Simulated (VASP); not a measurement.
# Electron bands of Sr₂TaGaO₆

Sr₂TaGaO₆ in the tetragonal space group I4/m; a = 5.575 Å and c = 7.895 Å. The bands below were computed with r²SCAN in VASP (4 × 4 × 4 k-points). Dots are the computed points. Zero is the top of the valence band.

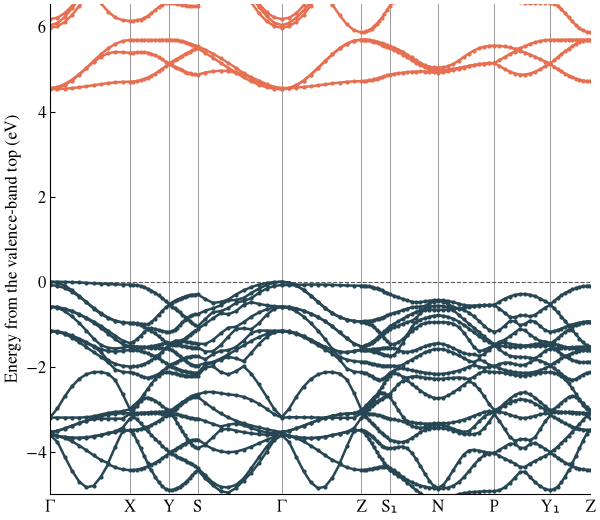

## Questions

1. Where on the path is the highest filled state?
2. Where is the bottom of the conduction band?
3. Is the gap on this path direct, and how large is it?

## Answers

1. At Γ.
2. At Γ.
3. Direct, 4.53 eV.

No spin–orbit coupling is included, which for Ta changes the bands noticeably.

Cost of the run (VASP, SCF and bands, r2SCAN, Sr2TaGaO6, 10 atoms, k-mesh 4×4×4, cutoff 520 eV): 4.2 min of wall time on 8 MPI ranks of Intel Xeon 6975P-C (Granite Rapids), shared host.
